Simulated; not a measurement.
# YS (Fm-3m): vibrational entropy S against temperature, fitted and tested on a withheld row

System: YS (Fm-3m), 1 Y and 1 S in the cell. Cell as run: a = 3.860, b = 3.860, c = 3.860 Å, angles 60.0, 60.0, 60.0°, 2 atoms. From the study “Lattice dynamics of YS (Fm-3m)”.

Method: DFT PBEsol, scalar-relativistic, plane waves, norm-conserving pseudopotentials. Settings shared by all rows: cutoff 979.61 eV, 12×12×12 k-mesh, 4×4×4 q-mesh, Methfessel-Paxton occupations, smearing width 0.15 eV. The phonon runs are without spin polarisation, although the cell has an odd electron count. These are harmonic frequencies at zero temperature: anharmonic shifts, linewidths and thermal expansion are left out.

Harmonic thermodynamic functions per atom, from the density of states. Interpolated from a 4×4×4 q mesh.

Computed values, one withheld:

```
temperature (K)  vibrational entropy S (J/mol-atom/K)
              0                                  0.00
             50                                  2.42
            100                                  8.90
            200                                 20.85
            300                                     ?
            400                                 36.36
            500                                 41.69
            600                                 46.11
            700                                 49.88
            800                                 53.16
            900                                 56.06
           1000                                 58.67
```

What vibrational entropy S should the row at temperature = 300 K hold? Fit a suitable law to the other rows.

**Law.** At high temperature the harmonic entropy is S = 3R [ln(T/θ₀) + 1] + b/T², with kθ₀ the geometric mean of ħω, so S − 3R ln T is a straight line in 1/T² (3R = 24.943 J/(mol K), T in K). Only rows from 300 K up are used. In symbols, S − 3R ln T = c0 + c1 (10⁴/T²), with vibrational entropy S in J/mol-atom/K.

**Fit.** Least squares on 7 rows: the means are 0.026951 for 10⁴/T² and -113.459 for S − 3R ln T; the sums about the means are Sxx = 0.00210642 and Sxy = 0.0219808. So c1 = Sxy/Sxx = 10.4351 and c0 = -113.459 − c1 × 0.026951 = -113.74.

```csv
temperature (K),10⁴/T²,S − 3R ln T,computed,fit,computed − fit
400,0.0625,-113.0875,36.36,36.360,0.000
500,0.04,-113.3235,41.69,41.691,-0.001
600,0.027778,-113.4512,46.11,46.111,-0.001
700,0.020408,-113.5262,49.88,49.879,0.001
800,0.015625,-113.5769,53.16,53.160,0.000
900,0.012346,-113.6149,56.06,56.064,-0.004
1000,0.01,-113.6329,58.67,58.667,0.003
```

The intercept is 3R (1 − ln θ₀), so θ₀ = exp(1 − c0/3R) = 260 K, or 181 cm⁻¹.

**Prediction.** At temperature = 300 K, 10⁴/T² = 0.11111, the fit gives S − 3R ln T = -112.5806, so the law predicts 29.691 J/mol-atom/K. The computed value is 29.67 J/mol-atom/K, 0.021 below the prediction (0.1 % of it). The row lies beyond the fitted rows, so this is an extrapolation.

So the prediction fails: the law follows the fitted rows but not this one.

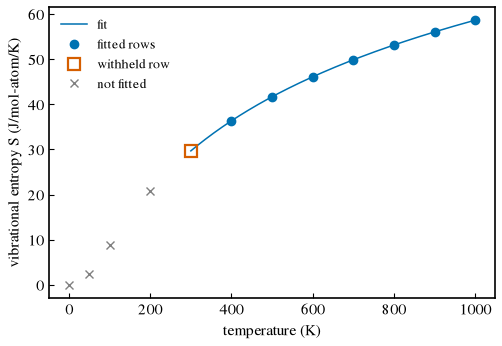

The rows, the fitted law and the withheld row.

The run (DFPT phonons, PBEsol, YS, 2 atoms, k-mesh 12×12×12, cutoff 979.6 eV, q-mesh 4×4×4) took 9.5 min on 4 threads of Arm Neoverse V2, shared host.

[Logs are printed without paths, hosts, clocks, repeated set-up lines and the standing remarks that a program may print on its own settings, such as how far it seeks lower states.]

[Hosts, paths, dates, database ids (printed as entryN), source tags and the programs' standing remarks are cut or masked in the printed files.]
